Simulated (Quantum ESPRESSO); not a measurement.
# A series of single points on MnV

System: MnV (Pm-3m, 2 atoms in the cell).
Method: Kohn-Sham DFT of a periodic cell, PBE, SSSP 1.3 efficiency PBE, spin-polarised (Quantum ESPRESSO 7.5).

The 6 runs differ only in the geometry, by an even scaling of the cell at fixed fractional positions. The structure derives from an entry of the Crystallography Open Database.

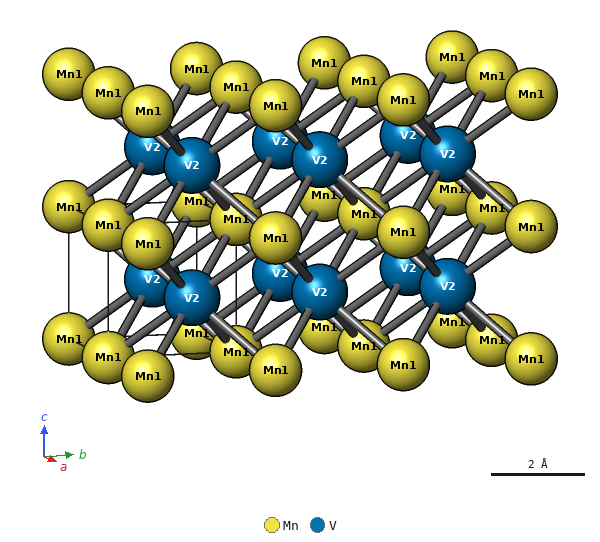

Figure 1. The structure of run 4 (ball-and-stick view of the cell of the calculation, repeated 2 × 3 × 2, seen slightly off an axis; atoms are numbered from 1 in the order of the input).

**Input of run 4**
```
&CONTROL
  calculation = 'scf'
  prefix = 'pwscf'
  outdir = './tmp'
  pseudo_dir = './pseudo'
  tprnfor = .true.
  tstress = .true.
  disk_io = 'nowf'
/
&SYSTEM
  ibrav = 0
  nat = 2
  ntyp = 2
  ecutwfc = 65
  ecutrho = 780
  nbnd = 24
  occupations = 'smearing'
  smearing = 'fd'
  degauss = 0.00367493
  nspin = 2
  starting_magnetization(1) = 0.2667
  starting_magnetization(2) = 0.1538
/
&ELECTRONS
  conv_thr = 4d-10
  electron_maxstep = 120
  mixing_beta = 0.3
/
ATOMIC_SPECIES
Mn    54.9380 mn_pbe_v1.5.uspp.F.UPF
V     50.9415 v_pbe_v1.4.uspp.F.UPF
CELL_PARAMETERS angstrom
   2.9000000000    0.0000000000    0.0000000000
   0.0000000000    2.9000000000    0.0000000000
   0.0000000000    0.0000000000    2.9000000000
ATOMIC_POSITIONS crystal
Mn     0.0000000000    0.0000000000    0.0000000000
V      0.5000000000    0.5000000000    0.5000000000
K_POINTS automatic
9 9 9 0 0 0
```

Command:
```bash
OMP_NUM_THREADS=1 pw.x -in pw.in > pw.out
```

Run 5 differs from it as follows:
```diff
-   2.9000000000    0.0000000000    0.0000000000
-   0.0000000000    2.9000000000    0.0000000000
-   0.0000000000    0.0000000000    2.9000000000
+   2.9192058577    0.0000000000    0.0000000000
+   0.0000000000    2.9192058577    0.0000000000
+   0.0000000000    0.0000000000    2.9192058577
```

**Results, with one run withheld**

```csv
run,volume per atom (Å³),"free energy per atom, from the lowest run given (meV)",pressure (GPa)
1,11.463,8.06,7.96
2,11.707,0.03,2.43
3,11.951,0.00,−2.53
4,12.194,7.12,−6.98
5,12.438,?,?
6,12.682,40.04,−14.58
```

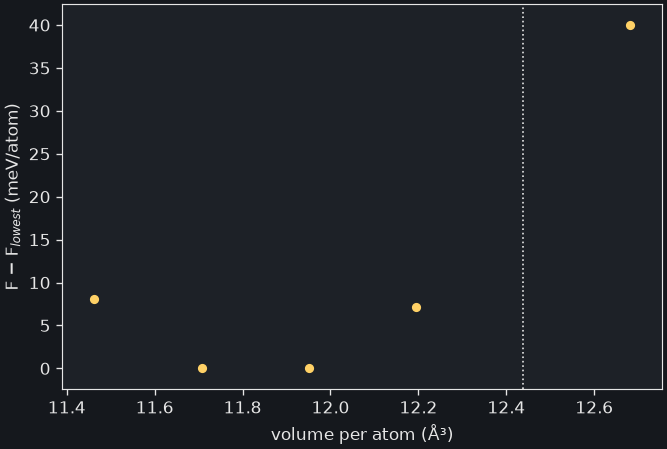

Figure 2. Free energy per atom of the runs given; the dotted line marks run 5.

Estimate the energy of run 5 from the others.

A cubic polynomial in V^(−2/3) (the Birch–Murnaghan form), fitted to the 5 runs given, misses them by under 0.01 meV per atom. With x = V^(−2/3) − 0.19092 Å⁻², it reads F = 0.63361 − 1836.2 x + 5.3777e+05 x² + 4.1627e+05 x³ (meV per atom). At run 5 it gives 20.69 meV per atom, and the run itself gives 20.69. The slope of the fit gives a pressure −dF/dV of −10.88 GPa there, and the run prints −10.98 GPa. The two needn't agree exactly: the fit is approximate, and the printed stress is taken on a finite basis. The fit has its minimum at 11.829 Å³ per atom, where V d²F/dV² gives 241 GPa: the bulk modulus at this level, since symmetry fixes the shape and the positions.

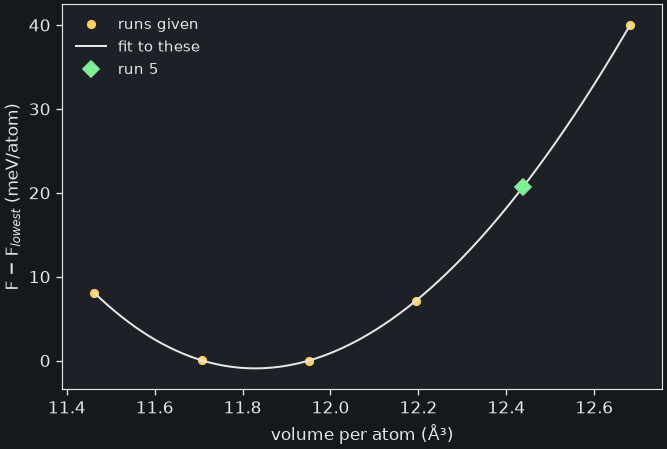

Figure 3. The fit and the withheld run.

**Some lines of the output (run 5)**
```
[...]
     total energy              =    -356.32260968 Ry
     total energy              =    -356.32232270 Ry
     total energy              =    -356.32280039 Ry
     total energy              =    -356.32265683 Ry
     total energy              =    -356.32279681 Ry
     total energy              =    -356.32280622 Ry
     total energy              =    -356.32281067 Ry
     total energy              =    -356.32281069 Ry
     total energy              =    -356.32281068 Ry
     the Fermi energy is    17.8715 ev
!    total energy              =    -356.32281069 Ry
     The total energy is F=E-TS. E is the sum of the following terms:
     Computing stress (Cartesian axis) and pressure
          total   stress  (Ry/bohr**3)                   (kbar)     P=     -109.81
```

Notes on the run: negative rho.

Timing: 6 timed runs behind this (PBE single point; inputs of 2 atoms) needed 85 s to 2.5 min of wall time each (median 99 s), on one thread of Arm Neoverse V1. The hosts were shared with other jobs, which can slow a run.
